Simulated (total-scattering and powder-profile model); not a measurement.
# Thermal motion in the pair distribution function of Sr₂ScSbO₆

Sr₂ScSbO₆ (space group P2₁/c, No. 14), a = 5.772 Å, b = 5.752 Å, c = 9.964 Å and β = 125.3° (computed by DFT). G(r) was computed for X-rays from the same positions with three strengths of thermal motion, and cut at Q = 24 Å⁻¹.

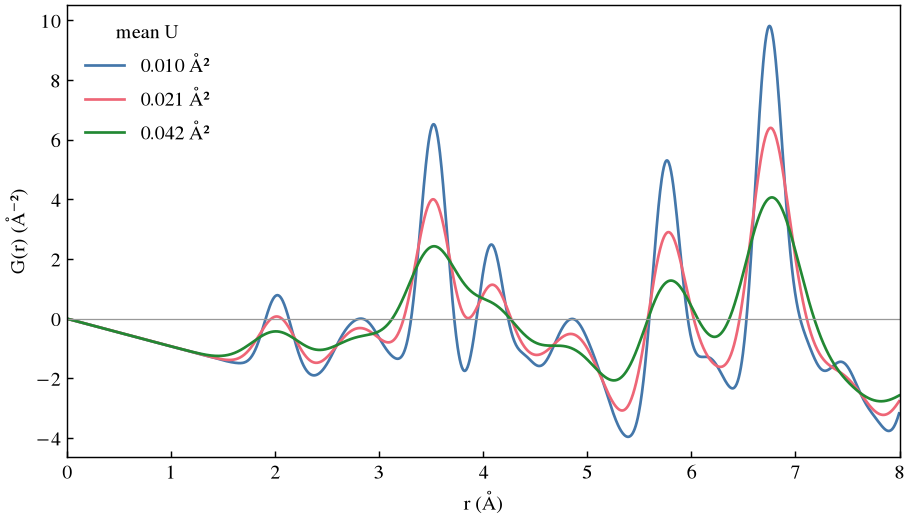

The highest peak shown, at 6.75 Å, sinks from 9.8 to 4.1 Å⁻² as the mean square displacement of the atoms (along one direction) goes from 0.010 to 0.042 Å². A pair's distance spreads by the displacements of both atoms, so its peak has the variance Uᵢ + Uⱼ; the number of pairs, and with it the area, stays. The model lets near neighbours move partly together, which keeps the first peaks sharper than the far ones. Whether Sr₂ScSbO₆ takes this structure at room conditions isn't tested here.
